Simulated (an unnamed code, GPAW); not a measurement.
## Accuracy in the optics of Ga2SO (model structure)

Aim: to see which settings the spectrum of Ga2SO (model structure) depends on. The structure is a model built here, which may or may not match a known phase. The cell is first relaxed with the unnamed code.

Program: GPAW 26.7.0. Level of theory: DFT, RPBE, plane-wave PAW (GPAW data sets), scalar-relativistic, RPA, optical limit. Results are calculated unless marked as measured.

### Step 1. Starting point

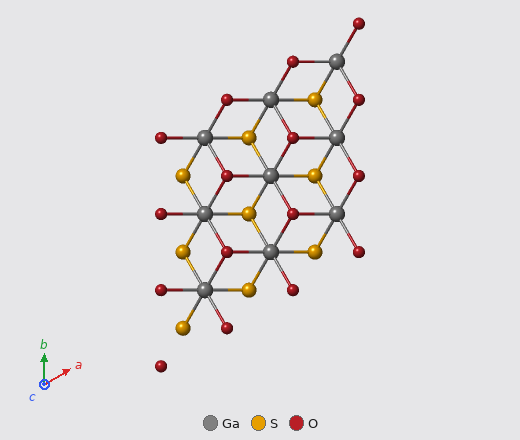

The cell as given, from above (gallium grey, sulfur orange, oxygen red). 3×3×1 cells are drawn. Bonds to atoms that aren't drawn are left out. Some periodic images of atoms are drawn too.

The cell holds 4 atoms: 2 Ga, 1 S and 1 O. Its edges and angles: a = 3.325 Å, b = 3.325 Å, c = 32.229 Å, α = 90.0°, β = 90.0°, γ = 60.0°. The S of the upper face replaced by O in a single layer of GaS. Vacuum lies along c. The height across the vacuum is the one that the program set for its solve, not the one typed.

### Step 2. Relaxation

The structure was built or cut out here, so it is relaxed before any spectrum is computed.

This step: DFT, RPBE, plane-wave PAW, default files, scalar-relativistic, relaxation (unnamed code).

input.yaml

```yaml
crystal:
  lattice:
    - [3.325040606, -2.9e-09, 0.0]
    - [1.6625203055, 2.879569632, 0.0]
    - [0.0, 0.0, 20.56739631]
  atoms:
    - { symbol: Ga, position: [0.6666666667, 0.6666666667, 0.55464821] }
    - { symbol: Ga, position: [0.6666666667, 0.6666666667, 0.44535179] }
    - { symbol: S, position: [0.3333333333, 0.3333333333, 0.39754954] }
    - { symbol: O, position: [0.0, 0.0, 0.60245046] }
  periodic: [true, true, false]
kpoints:
  mp_grid: { grid: [8, 8, 1] }
scf:
  occupations: { method: fermi_dirac, width: 0.05 }
hamiltonian:
  xc: rpbe
output:
  forces: true
  stress: true
relax:
  f_tol: 0.02
  max_steps: 50
  cell: {}
```

Run with:

```bash
dft run input.yaml --threads 1 --pin off --max-ram 4096MiB --backend cpu --events-out ev --progress --plain --runs-dir out
```

Numbers of over 12 decimals in the logs are rounded to 6 here.

Output:

```text
[...]
cell:  # Å, volume = 325.4181 Å³
    - [3.414563, -2.9712760379714324e-9, 0]
    - [1.707282, 2.957098, 0]
    - [0, 0, 32.228557]
  atoms:
    - { symbol: Ga, position: [0.666667, 0.666667, 0.362883] }
    - { symbol: Ga, position: [0.666667, 0.666667, 0.285071] }
    - { symbol: S, position: [0.333333, 0.333333, 0.247917] }
    - { symbol: O, position: [-9.33464453714557e-18, 0, 0.380475] }
[key lines of the parts left out:]
SCF converged after 8 iterations
Free energy (F): -9053.224658 eV
Fermi energy:    -5.330836 eV
P = ½ c Tr σ = 0.0087 N/m
```

Elapsed: 48 s, on 1 thread of Arm Neoverse V2, shared host; peak memory 0.46 GiB.

With the open boundary the program solves in a cell lengthened to 32.2 Å along the normal; volumes below are of that cell.

Step by step:

```tsv
step	energy less that of the first step (eV)	largest force component (eV/Å)	volume (Å³)
1	0.0000	5.2702	308.58
2	-1.1539	1.2504	319.13
3	-1.2418	0.3040	320.54
4	-1.2496	0.0481	323.50
5	-1.2498	0.0017	324.60
6	-1.2498	0.0023	324.88
7*	-1.2555	0.0024	324.88
8	-1.2554	0.0006	325.42
9*	-1.2555	0.0006	325.42
```

Relaxation steps marked * repeat the geometry before them on a plane-wave basis chosen anew for their cell, so energy and pressure can jump there.

Forces are held to the 6 operations that the run works with; a distortion that breaks them can't arise in this run.

```tsv
cell as run	before	after	change
a (Å)	3.325	3.415	+2.7 %
b (Å)	3.325	3.415	+2.7 %
```

The atoms that moved most (Å, along periodic axes as changes of fractional coordinates times the final cell, across vacuum about the mean position):

```tsv
atom	dx	dy	dz	length
Ga1	0.000	0.000	0.288	0.288
S3	0.000	0.000	-0.187	0.187
O4	0.000	0.000	-0.129	0.129
Ga2	0.000	0.000	0.028	0.028
```

Final coordinates:

```cif
data_structure
_symmetry_space_group_name_H-M 'P 1'
_symmetry_Int_Tables_number 1
_cell_length_a 3.4146
_cell_length_b 3.4146
_cell_length_c 32.2286
_cell_angle_alpha 90.000
_cell_angle_beta 90.000
_cell_angle_gamma 60.000
_cell_volume 325.42
loop_
_atom_site_label
_atom_site_type_symbol
_atom_site_fract_x
_atom_site_fract_y
_atom_site_fract_z
_atom_site_occupancy
Ga1 Ga 0.66667 0.66667 0.36288 1
Ga2 Ga 0.66667 0.66667 0.28507 1
S3 S 0.33333 0.33333 0.24792 1
O4 O 0.00000 0.00000 0.38048 1
```

The relaxation ends with a largest force component of 5.9e-4 eV/Å.

### Step 3. Ground state

First the ground state: is it a metal or has it a gap?

This step: DFT, RPBE, plane-wave PAW (GPAW data sets), scalar-relativistic, ground state (GPAW 26.7.0).

The cell differs from the one that the last finished run ended in (c 32.229 → 20.567 Å).

gs.py

```python
from ase import Atoms
from ase.dft.bandgap import bandgap
from gpaw import GPAW, PW, FermiDirac

atoms = Atoms(['Ga', 'Ga', 'S', 'O'],
              cell=[[3.414563072122, -0.000000002972, 0.000000000000],
                    [1.707281538635, 2.957098361795, 0.000000000000],
                    [0.000000000000, 0.000000000000, 20.567396310000]],
              scaled_positions=[[0.666666666667, 0.666666666667, 0.576290525600],
                                [0.666666666667, 0.666666666667, 0.454360943700],
                                [0.333333333333, 0.333333333333, 0.396142378800],
                                [1.000000000000, 1.000000000000, 0.603857621200]],
              pbc=[True, True, False])
atoms.calc = GPAW(mode=PW(450), xc='RPBE', kpts={'size': (8, 8, 1), 'gamma': True},
                  occupations=FermiDirac(0.05), maxiter=150, txt='gs.txt')
print('energy (eV)', atoms.get_potential_energy())
print('Fermi level (eV)', atoms.calc.get_fermi_level())
print('valence electrons', atoms.calc.get_number_of_electrons())
print('gap (eV)', bandgap(atoms.calc, output=None)[0])
print('direct gap (eV)', bandgap(atoms.calc, direct=True, output=None)[0])
atoms.calc.write('gs.gpw')
```

Run with:

```bash
OMP_NUM_THREADS=1 python gs.py
```

Output:

```text
__  _  _
 | _ |_)|_||  |
 |__||  | ||/\| - 26.7.0

Versions:
  Python: 3.12.14
  ASE:    3.29.0
  Numpy:  2.5.5
  Scipy:  1.18.1
  Libxc:  7.0.0

Input parameters:
  mode=PW(ecut=450.000000),
  kpts=MonkhorstPack(size=(8, 8, 1), gamma=True),
  maxiter=150,
  occupations=Occupations(name='fermi-dirac', width=0.05, fixmagmom=False),
  xc=XC(name='RPBE')

Diagonalizing LCAO Hamiltonian
Converting LCAO to pw mode

[...]
|          2 |        -8.702 |     2.000 |
[...]
|         13 |         3.762 |     0.000 |
|         14 |         4.173 |     0.000 |

Gap: 1.518 eV
Transition (v -> c):
  (s=0, k=0, n=8, [0.00, 0.00, 0.00]) -> (s=0, k=0, n=9, [0.00, 0.00, 0.00])
No difference between direct/indirect transitions
vacuum-level: 3.454  # V

--- standard output ---
energy (eV) -16.620607
Fermi level (eV) -1.910474
valence electrons 18.0
gap (eV) 1.518131
direct gap (eV) 1.518131
[key lines of the parts left out:]
Converged in 11 steps
Free energy:     -16.620607
dipole moment: (-12.337619, -7.123128, 0.021709)  # |e|*Ang
```

Read-outs, printed or worked out from the files:

| Property | Result |
| --- | --- |
| energy | -16.62 eV |
| Fermi energy | -1.910 eV |
| gap on the k-mesh | 1.518 eV |
| direct gap on the mesh | 1.518 eV |
| electrons | 18 |

There is a gap, 1.52 eV on this mesh (points off the mesh can give less), so no carriers' term is needed.

### Step 4. Bands for the response

The response needs many more empty bands than the density does.

This step: DFT, RPBE, plane-wave PAW (GPAW data sets), scalar-relativistic, bands at fixed density (GPAW 26.7.0).

nscf.py

```python
from ase.dft.bandgap import bandgap
from gpaw import GPAW, FermiDirac

calc = GPAW('gs.gpw').fixed_density(kpts={'size': (24, 24, 1), 'gamma': True}, nbands=55, convergence={'bands': 49},
                                    occupations=FermiDirac(0.001), txt='nscf.txt')
print('gap (eV)', bandgap(calc, output=None)[0])
print('direct gap (eV)', bandgap(calc, direct=True, output=None)[0])
print('top band over the Fermi level (eV)', min(calc.get_eigenvalues(kpt=k)[48] for k in range(len(calc.get_ibz_k_points()))) - calc.get_fermi_level())
calc.write('full.gpw', mode='all')
```

Run with:

```bash
OMP_NUM_THREADS=1 python nscf.py
```

Output:

```text
Diagonalizing LCAO Hamiltonian
Converting LCAO to pw mode
convergence criteria:
- Maximum integral of absolute [eigenst]ate change: 4e-08 eV^2 / valence electron
maximum number of iterations: 150

SCF iterations
|iter     |      energy | eigst |  dens |
|iter:   1||             | +3.64 |       |
|iter:   2||             | +2.25 |       |
|iter:   3||             | +1.25 |       |
[...]
|iter:  15||             | -6.81 |       |
|iter:  16||             | -7.17 |       |
|iter:  17||             | -7.51c|       |
SCF steps: 17
  __  _  _
 | _ |_)|_||  |
 |__||  | ||/\| - 26.7.0

Versions:
  Python: 3.12.14
  ASE:    3.29.0
  Numpy:  2.5.5
  Scipy:  1.18.1
  Libxc:  7.0.0

Input parameters:
  mode=PW(ecut=450.000000),
  convergence={'bands': 49},
  gpts=array([ 18,  18, 105]),
  kpts=MonkhorstPack(size=(24, 24, 1), gamma=True),
  maxiter=150,
  nbands=55,
  occupations=Occupations(name='fermi-dirac', width=0.001, fixmagmom=False),
  parallel={},
  xc=XC(name='RPBE')

--- standard output ---
gap (eV) 1.518131
direct gap (eV) 1.518131
top band over the Fermi level (eV) 19.319212
```

### Step 5. Dielectric function, RPA

Local fields let the induced charge screen the field inside the cell, which as a rule lowers ε, most along directions where the density is uneven.

This step: DFT, RPBE, plane-wave PAW (GPAW data sets), scalar-relativistic, RPA, optical limit (GPAW 26.7.0).

df.py

```python
from gpaw.response.df import DielectricFunction

df = DielectricFunction('full.gpw', frequencies={'type': 'nonlinear', 'domega0': 0.03, 'omega2': 8},
                        ecut=50,
                        eta=0.05,
                        nbands=49,
                        truncation='2D',
                        txt='df.txt')
for direction in ['x', 'z']:
    df.get_polarizability(xc='RPA', direction=direction, filename=f'df_{direction}.csv')
```

Run with:

```bash
OMP_NUM_THREADS=1 python df.py
```

Output:

```text
Using integrator: PointIntegrator
NonLinearFrequencyDescriptor(from 0.000 to 40.815 eV, 438 points)
Nonperiodic BCs:  [False False  True]
Using integrator: PointIntegrator
NonLinearFrequencyDescriptor(from 0.000 to 40.815 eV, 438 points)
Nonperiodic BCs:  [False False  True]

Calculating chi0 body with:
    Ground state adapter containing:
    Number of spins: 1
    Number of kpoints: 576
    Number of irreducible kpoints: 61
    Number of completely occupied states: 9
    Number of partially occupied states: 9

    Linear response parametrization:
    q_c: [0.0, 0.0, 0.0]
[...]
Calculating chi0 optical extensions with:
    Ground state adapter containing:
    Number of spins: 1
    Number of kpoints: 576
    Number of irreducible kpoints: 61
    Number of completely occupied states: 9
    Number of partially occupied states: 9

    Linear response parametrization:
    Number of frequency points: 438
    Planewave cutoff: 50.0
    Number of bands: 49
    Number of planewaves: 137
    Broadening (eta): 0.05
Integrating chi0 head and wings.

Symmetries of q_c:
    Direct symmetries (Uq -> q): 6
    Indirect symmetries (TUq -> q): 6
In total 12 allowed symmetries.

61 groups of equivalent kpoints. 89.409722% reduction.

Integral kind: spectral function wings
```

Read-outs, printed or worked out from the files:

```
static polarisability along x : 2.957 Å
```

The absorbance of the free sheet, E ∥ x has structure finer than the step of the table below, so its rows give means over 1 eV, whole bins alone (the curve runs from 0 to 19.2 eV). Peaks (eV: height): 4.3: 11.4, 5.5: 17.4, 6.1: 22.7.

Sum at mesh points, not converged in k; values under the direct gap are tails of Lorentzian lines. Absorbance of the free sheet, E ∥ x against photon energy; means over each step:

```tsv
photon energy (eV)	absorbance of the free sheet, E ∥ x (%)
1	0.0316
2	0.794
3	2.78
4	6.65
5	9.05
6	17.3
7	14.6
8	11.4
9	8.46
10	7.62
11	6.60
12	6.54
13	6.12
14	4.43
15	3.95
16	3.38
17	2.95
18	2.66
```

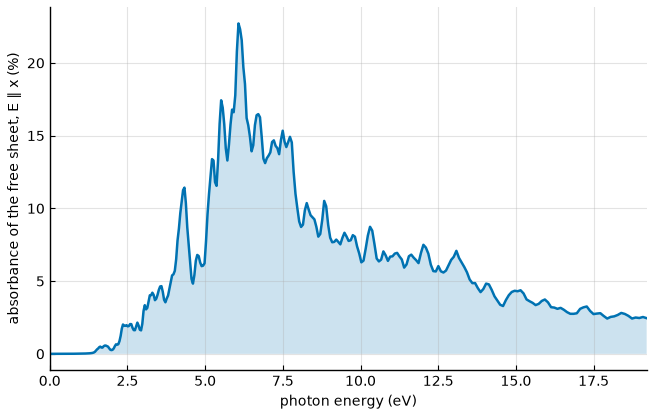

Absorbance of the free sheet, E ∥ x against photon energy.

### Step 6. Scissors of 1.5 eV

A scissors shift moves all empty bands up rigidly, as a cheap stand-in for the quasiparticle correction.

df.py, as its differences from that of step 5:

```diff
@@ -7,4 +7,5 @@
                         truncation='2D',
+                        eshift=1.5,
                         txt='df.txt')
-for direction in ['x', 'z']:
+for direction in ['x']:
     df.get_polarizability(xc='RPA', direction=direction, filename=f'df_{direction}.csv')
```

Run with:

```bash
OMP_NUM_THREADS=1 python df.py
```

Output:

```text
Using integrator: PointIntegrator
NonLinearFrequencyDescriptor(from 0.000 to 40.815 eV, 438 points)
Nonperiodic BCs:  [False False  True]
Using integrator: PointIntegrator
NonLinearFrequencyDescriptor(from 0.000 to 40.815 eV, 438 points)
Nonperiodic BCs:  [False False  True]

Calculating chi0 body with:
    Ground state adapter containing:
    Number of spins: 1
    Number of kpoints: 576
    Number of irreducible kpoints: 61
    Number of completely occupied states: 9
    Number of partially occupied states: 9

    Linear response parametrization:
    q_c: [0.0, 0.0, 0.0]
[...]
Calculating chi0 optical extensions with:
    Ground state adapter containing:
    Number of spins: 1
    Number of kpoints: 576
    Number of irreducible kpoints: 61
    Number of completely occupied states: 9
    Number of partially occupied states: 9

    Linear response parametrization:
    Number of frequency points: 438
    Planewave cutoff: 50.0
    Number of bands: 49
    Number of planewaves: 137
    Broadening (eta): 0.05
Integrating chi0 head and wings.

Symmetries of q_c:
    Direct symmetries (Uq -> q): 6
    Indirect symmetries (TUq -> q): 6
In total 12 allowed symmetries.

61 groups of equivalent kpoints. 89.409722% reduction.

Integral kind: spectral function wings
```

Read-outs, printed or worked out from the files:

| Property | Result |
| --- | --- |
| static polarisability along x | 2.313 Å |

The absorbance of the free sheet has structure finer than the step of the table below, so its rows give means over 1 eV, whole bins alone (the curve runs from 0 to 19.2 eV). Peaks (eV: height): base run 4.3: 11.4, 5.5: 17.4, 6.1: 22.7; scissors of 1.5 eV 5.8: 14.8, 7.0: 21.0, 7.6: 26.4.

The runs together. Absorbance of the free sheet against photon energy; means over each step:

```tsv
photon energy (eV)	base run (%)	scissors of 1.5 eV (%)
1	0.0316	0.00414
2	0.794	0.0219
3	2.78	0.468
4	6.65	2.40
5	9.05	5.72
6	17.3	9.73
7	14.6	17.1
8	11.4	19.9
9	8.46	16.2
10	7.62	10.8
11	6.60	8.99
12	6.54	8.12
13	6.12	7.49
14	4.43	7.01
15	3.95	6.13
16	3.38	4.51
17	2.95	4.21
18	2.66	3.37
```

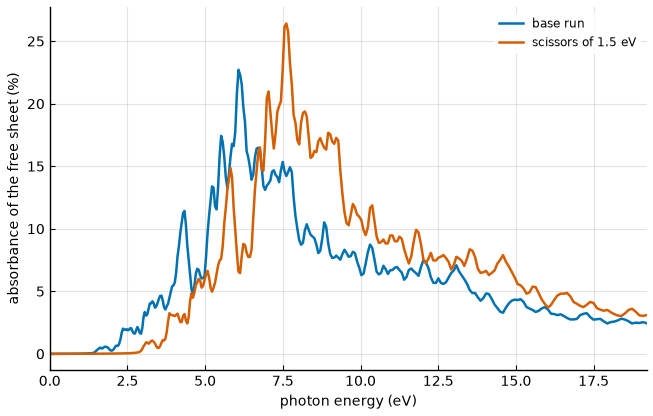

Absorbance of the free sheet against photon energy.

The static polarisability goes from 2.96 to 2.31 Å.

### Step 7. Broadening, 0.02 eV

The broadening is typed; it stands in for lifetimes and for the finite mesh, and it sets peak heights.

df.py, as its differences from that of step 6:

```diff
@@ -4,6 +4,5 @@
                         ecut=50,
-                        eta=0.05,
+                        eta=0.02,
                         nbands=49,
                         truncation='2D',
-                        eshift=1.5,
                         txt='df.txt')
```

Run with:

```bash
OMP_NUM_THREADS=1 python df.py
```

Output:

```text
Using integrator: PointIntegrator
NonLinearFrequencyDescriptor(from 0.000 to 40.815 eV, 438 points)
Nonperiodic BCs:  [False False  True]
Using integrator: PointIntegrator
NonLinearFrequencyDescriptor(from 0.000 to 40.815 eV, 438 points)
Nonperiodic BCs:  [False False  True]

Calculating chi0 body with:
    Ground state adapter containing:
    Number of spins: 1
    Number of kpoints: 576
    Number of irreducible kpoints: 61
    Number of completely occupied states: 9
    Number of partially occupied states: 9

    Linear response parametrization:
    q_c: [0.0, 0.0, 0.0]
[...]
Calculating chi0 optical extensions with:
    Ground state adapter containing:
    Number of spins: 1
    Number of kpoints: 576
    Number of irreducible kpoints: 61
    Number of completely occupied states: 9
    Number of partially occupied states: 9

    Linear response parametrization:
    Number of frequency points: 438
    Planewave cutoff: 50.0
    Number of bands: 49
    Number of planewaves: 137
    Broadening (eta): 0.02
Integrating chi0 head and wings.

Symmetries of q_c:
    Direct symmetries (Uq -> q): 6
    Indirect symmetries (TUq -> q): 6
In total 12 allowed symmetries.

61 groups of equivalent kpoints. 89.409722% reduction.

Integral kind: spectral function wings
```

Numbers from this step:

```
static polarisability along x : 2.957 Å
```

[end of part 1 of 2]

[Machine, clock and banner lines and Python warnings are left out of the logs.]

[Logs are printed without paths, hosts, clocks, repeated set-up lines and the standing remarks that a program may print on its own settings, such as how far it seeks lower states.]

[Hosts, paths, dates, database ids (printed as entryN), source tags and the programs' standing remarks are cut or masked in the printed files.]
